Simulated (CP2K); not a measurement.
# PM6 run of CH2F2 (difluoromethane)

What is the vertical electron affinity of CH2F2 (difluoromethane) at PM6? 

Program for the calculation: CP2K 2026.2.

2 further runs of the same task are left out: 2 that didn't finish.

**The experiment to reproduce.**

NIST CCCBDB quotes, for the gas: dipole moment 1.97 D.

How close the calculation comes is told below.

## (1) The molecule

CH2F2 has 5 atoms, charge 0, and is taken as a singlet. As SMILES, `FCF`. The coordinates come from a PBE0-D4/def2-TZVP relaxation.

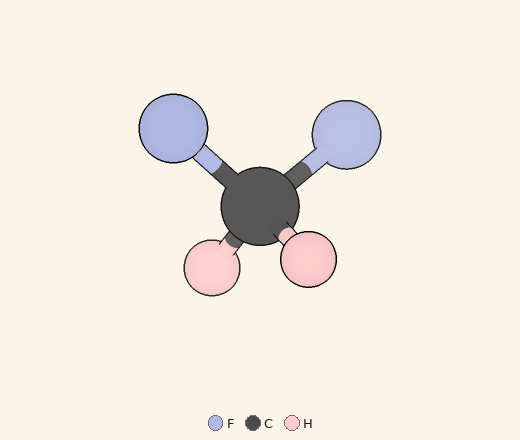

Viewed from a chosen angle; fluorine light blue, carbon dark grey, hydrogen pink.

## (2) The energy at PM6

File molecule.pdb:

```
HETATM    1 F    MOL A   1      -1.073   0.191   0.698  1.00  0.00           F
HETATM    2 C    MOL A   1       0.010  -0.017  -0.082  1.00  0.00           C
HETATM    3 F    MOL A   1       1.090  -0.179   0.713  1.00  0.00           F
HETATM    4 H    MOL A   1      -0.143  -0.933  -0.660  1.00  0.00           H
HETATM    5 H    MOL A   1       0.165   0.864  -0.711  1.00  0.00           H
END
```

File calc.inp:

```
&FORCE_EVAL
  METHOD QS
  &DFT
    CHARGE 0
    MULTIPLICITY 1
    &QS
      METHOD PM6
      EPS_DEFAULT 1.0E-10
      &SE
        &COULOMB
          CUTOFF [angstrom] 50
          RC_RANGE [angstrom] 0
        &END COULOMB
        &EXCHANGE
          CUTOFF [angstrom] 50
          RC_RANGE [angstrom] 0
        &END EXCHANGE
      &END SE
    &END QS
    &POISSON
      PERIODIC NONE
      POISSON_SOLVER ANALYTIC
    &END POISSON
    &SCF
      SCF_GUESS ATOMIC
      EPS_SCF 1.0E-07
      MAX_SCF 100
      ADDED_MOS 4
      &DIAGONALIZATION
        ALGORITHM STANDARD
      &END DIAGONALIZATION
      &MIXING
        METHOD DIRECT_P_MIXING
        ALPHA 0.4
      &END MIXING
    &END SCF
    &PRINT
      &MOMENTS
        PERIODIC F
        REFERENCE COM
        MAX_MOMENT 1
      &END MOMENTS
      &MO ON
        ENERGIES T
        OCCUPATION_NUMBERS T
        NDIGITS 6
        &EACH
          QS_SCF 0
        &END EACH
        ADD_LAST NUMERIC
      &END MO
      &HIRSHFELD OFF
      &END HIRSHFELD
    &END PRINT
  &END DFT
  &SUBSYS
    &CELL
      ABC [angstrom] 14.2 13.8 13.4
      PERIODIC NONE
    &END CELL
    &TOPOLOGY
      COORD_FILE_NAME molecule.pdb
      COORD_FILE_FORMAT PDB
      CONN_FILE_FORMAT OFF
      &CENTER_COORDINATES
      &END CENTER_COORDINATES
    &END TOPOLOGY
  &END SUBSYS
&END FORCE_EVAL

&GLOBAL
  PROJECT_NAME calc
  RUN_TYPE ENERGY
  PRINT_LEVEL MEDIUM
&END GLOBAL
```

The run is started by

```
$ OMP_NUM_THREADS=1 cp2k.psmp -i calc.inp > calc.out 2>&1
```

What it wrote:

```text
CP2K| version string:                                       CP2K version 2026.2
[...]
 GLOBAL| Method name                                                        CP2K
[...]
 GLOBAL| Run type                                                         ENERGY
[...]
                             - Atoms:                                          5
[...]
                             - Spherical basis functions:                     14
[...]
 Number of electrons:                                                         20
[...]
     1 P_Mix/Diag. 0.40E+00    0.0     0.69217027       -36.8870710024 -3.69E+01
[...]
    18 DIIS/Diag.  0.62E-07    0.0     0.00000008       -40.1326882786 -1.35E-13
  *** SCF run converged in    18 steps ***
  Core-core repulsion energy [eV]:                           1029.48211275097606
  Core Hamiltonian energy [eV]:                             -1818.66796880227889
  Two-electron integral energy [eV]:                         -605.76025978835617
  Electronic energy [eV]:                                   -2121.54809869645715
  Total energy [eV]:                                        -1092.06598594548086
  Atomic reference energy [eV]:                              1087.57816367484565
  Heat of formation [kcal/mol]:                              -103.49164833267001
[...]
 SE_DIPOLE| Moment [Debye]         -0.00344037       0.05413761       1.84906812
 SE_DIPOLE| Derivative [a.u.]       0.00000000       0.00000000       0.00000000
 ENERGY| Total FORCE_EVAL ( QS ) energy [hartree]            -40.132688278635968
[...]
```

Wall time 1.5 s (1 thread of Intel Xeon Platinum 8488C (Sapphire Rapids), shared host); peak memory 0.19 GiB.

## (3) The doublet anion at the same level

molecule.pdb is that of step 2.

File qs.inp:

```
&force_eval
   method QS
   &dft
      charge -1
      multiplicity 2
      uks T
      # Quickstep
      &qs
         method PM6
         eps_default 1.0E-10
         &se
            &coulomb
               cutoff [angstrom] 50
               rc_range [angstrom] 0
            &end coulomb
            &exchange
               cutoff [angstrom] 50
               rc_range [angstrom] 0
            &end exchange
         &end se
      &end qs
      # isolated system
      &poisson
         periodic NONE
         poisson_solver ANALYTIC
      &end poisson
      # self-consistent field
      &scf
         scf_guess ATOMIC
         eps_scf 1.0E-07
         max_scf 40
         &ot
            minimizer CG
            preconditioner FULL_SINGLE_INVERSE
         &end ot
         &outer_scf
            eps_scf 1.0E-07
            max_scf 10
         &end outer_scf
      &end scf
      # extra output
      &print
         &moments
            periodic F
            reference COM
            max_moment 1
         &end moments
         &mo_cubes
            nlumo 3
            nhomo -1
            write_cube F
         &end mo_cubes
         &hirshfeld OFF
         &end hirshfeld
      &end print
   &end dft
   &subsys
      # box in angstrom
      &cell
         abc 14.2 13.8 13.4
         periodic NONE
      &end cell
      &topology
         coord_file_name molecule.pdb
         coord_file_format PDB
         conn_file_format OFF
         &center_coordinates
         &end center_coordinates
      &end topology
   &end subsys
&end force_eval

&global
   project qs
   run_type ENERGY
   print_level MEDIUM
&end global
```

The run is started by

```
$ OMP_NUM_THREADS=1 cp2k.psmp -i qs.inp -o qs.out
```

What it wrote:

```text
CP2K| version string:                                       CP2K version 2026.2
[...]
 GLOBAL| Method name                                                        CP2K
[...]
 GLOBAL| Run type                                                         ENERGY
[...]
                             - Atoms:                                          5
[...]
                             - Spherical basis functions:                     14
[...]
 Number of electrons:                                                         11
[...]
     1 OT CG       0.80E-01    0.0     0.18851427       -37.9357450256 -3.79E+01
[...]
    24 OT CG       0.36E+00    0.0     0.00000006       -40.0526915903 -6.82E-13
  *** SCF run converged in    24 steps ***
  Core-core repulsion energy [eV]:                           1029.48211275097606
  Core Hamiltonian energy [eV]:                             -1882.22179179277350
  Two-electron integral energy [eV]:                         -474.29897262065367
  Electronic energy [eV]:                                   -2119.37127810310039
  Total energy [eV]:                                        -1089.88916535212434
  Atomic reference energy [eV]:                              1087.57816367484565
  Heat of formation [kcal/mol]:                               -53.29296894087499
[...]
 SE_DIPOLE| Moment [Debye]          0.00372466       0.05053052       1.81212396
 SE_DIPOLE| Derivative [a.u.]       0.00000000       0.00000000       0.00000000
 *** WARNING in qs_scf_post_se.F:140 :: Printing of MO cube files not ***
 *** implemented for Semi-Empirical method.                           ***
 ENERGY| Total FORCE_EVAL ( QS ) energy [hartree]            -40.052691590307596
[...]
```

Wall time 3.3 s (1 thread of Intel Xeon Platinum 8488C (Sapphire Rapids), shared host); peak memory 0.19 GiB.

## (4) Summary of results

At PM6:

```
                                         quantity            value
                      singlet CH2F2: total energy     -40.13269 Eh
                     singlet CH2F2: dipole moment           1.85 D
                       singlet CH2F2: HOMO energy        -13.32 eV
                       singlet CH2F2: LUMO energy          2.64 eV
                     singlet CH2F2: HOMO–LUMO gap         15.95 eV
                 singlet CH2F2: heat of formation  -103.5 kcal/mol
                      doublet anion: total energy     -40.05269 Eh
                 doublet anion: heat of formation   -53.3 kcal/mol
vertical electron affinity (to the doublet anion)        -2.177 eV
```

What this shows: The anion lies 2.18 eV (210 kJ/mol) above the neutral: the electron isn't bound at this level. Experiment gives 1.97 D for the dipole moment (NIST CCCBDB), so the computed value is 0.12 D (6 %) too low.
